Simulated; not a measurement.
## Single-point calculation of P

- system: P (Imma, 2 atoms in the cell)
- method: DFT, r2SCAN, plane waves, PAW, no spin polarisation

The structure derives from a Materials Project entry. Some settings of this run were made unusual or wrong on purpose.

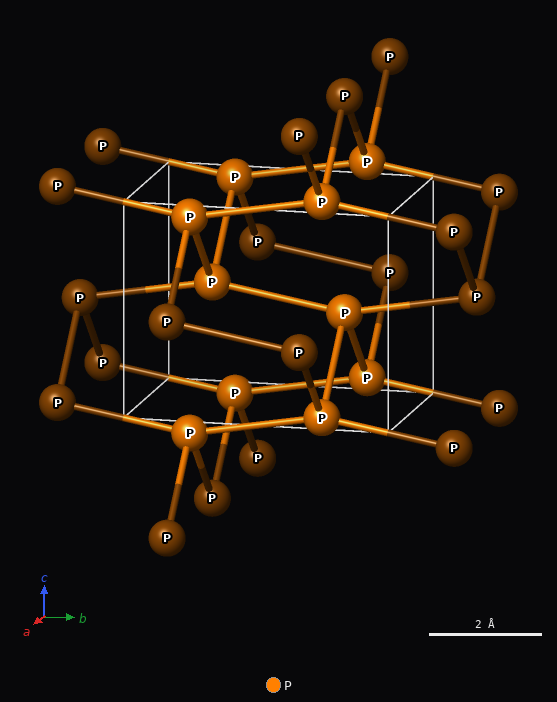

Figure 1. The input geometry (ball-and-stick view of the cell 2 times as large as that of the calculation, set on its symmetry axes, seen slightly off an axis; neighbours outside the cell are drawn fainter). Near neighbours in the crystal (not all of them lie inside the picture): P has 4 P at 2.26 to 2.47 Å.

What the run reported

| quantity | value |
| --- | --- |
| outcome | converged |
| space group (tolerance 0.01 Å) | Imma (74) |
| electrons treated | 10 |
| free energy | −1518.0322 eV |
| Fermi energy | 10.877 eV |
| gap on the k-point mesh | none (metallic) |
| pressure | 3.35 GPa |
| largest force (length of the vector) | 0.506 eV/Å |
| hardware | 1 thread of Intel Xeon @ 2.50GHz (Skylake/Cascade Lake), 192 GiB of memory available, shared host |
| wall time | 56 s |
| peak memory | 0.81 GiB |

The input was spoiled on purpose: fixed occupations whatever the gap (`scf.occupations`). Fixed occupations are valid only where a gap stays open. The run converged all the same; its numbers are those of the faulty input and shouldn't be used. Notes on the run: filled and empty bands overlap.

Input file
```yaml
crystal:
  lattice:
    - [-1.6386153504, 2.4365140814, 1.9808950291]
    - [1.6386153504, -2.4365140814, 1.9808950291]
    - [1.6386153504, 2.4365140814, -1.9808950291]
  atoms:
    - { symbol: P, position: [0.80330911, 0.05330911, 0.75] }
    - { symbol: P, position: [0.19669089, 0.94669089, 0.25] }
basis:
  ecutwfc: 500
kpoints:
  mp_grid: { grid: [20, 20, 20] }
hamiltonian:
  xc: r2scan
scf:
  occupations: { method: fixed }
  max_iter: 100
output:
  forces: true
  eigenvalues: true
  stress: true
```

Command:
```bash
dft run input.yaml --threads 1 --pin off --max-ram 2560MiB --backend cpu --events-out ev --progress --plain --runs-dir out
```

Log
```
Engine: dft, x86_64-unknown-linux-gnu
Pseudopotentials: kind: paw
Pseudopotential: P, paw, valence charge 5, recommended cutoff 500 eV (meta_gga), P.paw
Functional definition: r2SCAN
  parameter k0 = 0.174
  parameter k1 = 0.065
  parameter a1 = 4.9479
  exchange = r2scan_x(k0 = k0, k1 = k1, a1 = a1)
  correlation = r2scan_c
Crystal: 2 atoms, lattice volume = 31.635 Å³
Basis set: ecut = 500 eV, 803 PW (Γ), exchange–correlation on 108×108×108 points (64 copies of the dense FFT grid, shifted against one another)
Bands: 9, of which v1, the nominal top of the filled ones, is band 5 counted from 1 (4 counted from 0)
Symmetry: 8 space group operations
Space group: Imma (ITA 74), of the structure as read, at distance tolerance 3.2e-5 Å
k-points: 1166 of 8000
Non-local potential: P, projectors of the file, l = 0: 2, l = 1: 2, l = 2: 2
PAW form: soft (Blöchl's): semilocal exchange-correlation on the pseudo side does not see the compensation charge
PAW frozen core: P, regenerated for the run's functional (the file was generated under x = pbe(κ = 0.804, μ = 0.2195149727645171), c = pbe(β = 0.06672455060314922))
PAW one-centre angular grid: P, 302 points (default); XC on 160 Gauss nodes
Initial density: superposition of atomic densities (neutral atoms: chi_scale 0, normalization atom), corrected by the library's trained network
Initial wavefunctions: pseudopotential atomic-orbital guess
Functional: x = r2scan, c = r2scan; τ floored in thin density (d = 2e-4 eV/Å³)
SCF iter   1: F=—  HF=-1517.997514 eV  |F-HF|=—  |Δ(HF+E_count)|=         —  Δρ=6.52e-3  dr2=9.46e-3  dr2_τ=1.22e-2  ethr=1.77e-3  ⟨swp⟩=5.5  Hψ=74053  notcnv=0  defer=2272
preconditioner: auto → none  [insulator: Δε(μ)=0.000 eV  Ē_g=11.535 eV  n_scr=4 (ndim 8)  ℏωp=20.9 eV  f_vac=0.000  ε∞_Penn≈4.3]
SCF iter   2: F=—  HF=-1518.031466 eV  |F-HF|=—  |Δ(HF+E_count)|=   3.40e-2  Δρ=3.60e-3  dr2=2.73e-3  dr2_τ=4.65e-5  ethr=9.46e-5  ⟨swp⟩=2.8  Hψ=28791  notcnv=0  defer=2328
SCF iter   3: F=—  HF=-1518.032236 eV  |F-HF|=—  |Δ(HF+E_count)|=   7.70e-4  Δρ=4.31e-4  dr2=7.78e-5  dr2_τ=2.88e-6  ethr=2.73e-5  ⟨swp⟩=3.4  Hψ=19129  notcnv=0  defer=2327
SCF iter   4: F=—  HF=-1518.032225 eV  |F-HF|=—  |Δ(HF+E_count)|=   1.07e-5  Δρ=1.07e-4  dr2=2.80e-6  dr2_τ=6.08e-8  ethr=7.78e-7  ⟨swp⟩=2.6  Hψ=16664  notcnv=0  defer=2317
SCF iter   5: F=—  HF=-1518.032227 eV  |F-HF|=—  |Δ(HF+E_count)|=   1.33e-6  Δρ=2.92e-5  dr2=1.35e-7  dr2_τ=7.90e-9  ethr=2.80e-8  ⟨swp⟩=2.6  Hψ=16567  notcnv=0  defer=2320
SCF iter   6: F=-1518.032227 eV  HF=-1518.032227 eV  |F-HF|=2.63e-9  |Δ(HF+E_count)|=   1.80e-7  Δρ=3.30e-6  dr2=1.92e-9  dr2_τ=5.37e-11  ethr=1.00e-9  ⟨swp⟩=10.2  Hψ=72141  notcnv=0
WARN: a fill by count may have filled part of one level: at k-index 210 the highest filled band, 10.146878 eV, and the lowest empty band, 10.146878 eV, stand 8.882e-15 eV apart, within the solve's uncertainty, 3.162e-4 eV. If they are one level, whatever splits it, however little, can move the result. A smearing (`scf.occupations.method` with a `width`) well over the split that the run's distortions make, where the deck can take one, can fill the level evenly. On an open shell (a free atom, a radical) an even fill, a smearing's or one that the run's symmetry operations hold, can lie tenths of an eV above a state that splits the level, and an energy difference taken against it is then off by as much. To look for that state on an open shell, re-run with `crystal.symmetry.detect: false`, without `crystal.symmetry.time_reversal: true` (on a non-collinear deck from a starting moment too), where the deck allows it, and compare the energies; that run can end on one of several states, or fail to converge. If the gap is true, a tighter SCF threshold (`scf.convergence.dr2_threshold`, or `saddle.dr2_threshold`, `phonons.dr2_threshold` by `fd` or `hamiltonian.hubbard.lr.dr2_threshold` where that key governs the SCF) lowers that uncertainty; where it stays it is the eigensolver's: a larger `scf.n_extra_bands` or, on support functions, `scf.eigensolver.kind: davidson` lowers it. See `scf.occupations.method`, Limitations, in the input reference
SCF 1 converged in 6 iterations: F = -1518.032227 eV  dr2 = 1.92e-9
  greatest PAW one-centre occupation: 0.809 electrons in one spin orbital (limit 2), on the P atom at site 1 (counted from 0), in its partial waves of l = 0
SCF converged after 6 iterations
Free energy (F): -1518.032227 eV
Harris-Foulkes:  -1518.032227 eV  (|F-HF|=2.63e-9)
Internal energy: -1518.032227 eV  (E = F + TS)
E sigma→0 (E₀):  -1518.032227 eV
Fermi energy:    10.877283 eV
--- Per-component energies (eV) ---
  E_band       = 28.759738
  E_kinetic    = 141.707231
  E_local      = -70.816530  (includes V_loc(G=0)·N_el)
  E_nonlocal   = 66.343956
  E_hartree    = 16.251702
  E_xc         = -117.367148
  E_vxc        = -131.440140  (∫ρ·V_xc dr)
  E_paw        = -1151.448562  (= ΣΔE_a)
  E_vpaw       = -15.637277  (= ΣTr[D̂ρ^β])
  E_aug_tail   = 0.000001  (compensation charges beyond the density's cutoff)
  E_vtau       = 6.099226  (kinetic-family band-sum trace: ∫τ·v_τ [+ j·A + Jᵃ·Aᵃ] dr)
  E_ewald      = -402.521193
  E_core_change = -0.181684  (= ΣΔE_core)
  E_smearing   = -0.000000  (= −TS)
  E_closure    = -0.000000  (closes the sum)
  Σ components = -1518.032227   (vs F -1518.032227, Δ=0.00e0)
--- Forces (eV/Å), atoms counted from 1 ---
  atom   1  P     -0.00000000    -0.00000000     0.50604665
  atom   2  P      0.00000000     0.00000000    -0.50604665
  max |Σ_I F_I| component: 1.11e-16 eV/Å
--- Stress (GPa, compression-positive) ---
        5.343323       0.000000       0.000000
        0.000000      11.703976      -0.000000
        0.000000      -0.000000      -7.006993
  P = ⅓ Tr σ = 3.3468 GPa (33.468 kbar)
--- Band table (eV; the first three rows and the last of 1166) ---
  k-point 0: bands = ["-6.9873", "6.6398", "6.8485", "7.1234", "8.2140", "11.6358", "13.5016", "13.9457", "16.4157"]
  k-point 1: bands = ["-6.9404", "6.3306", "6.6122", "7.4931", "8.1272", "11.7089", "13.6930", "13.7512", "16.2588"]
  k-point 2: bands = ["-6.7996", "5.5757", "6.5384", "7.4737", "8.2903", "11.9030", "13.2540", "14.0261", "15.8198"]
  k-point 1165: bands = ["-3.0403", "1.0624", "1.4091", "4.2056", "5.5922", "11.0450", "17.0021", "19.5772", "20.2110"]
```
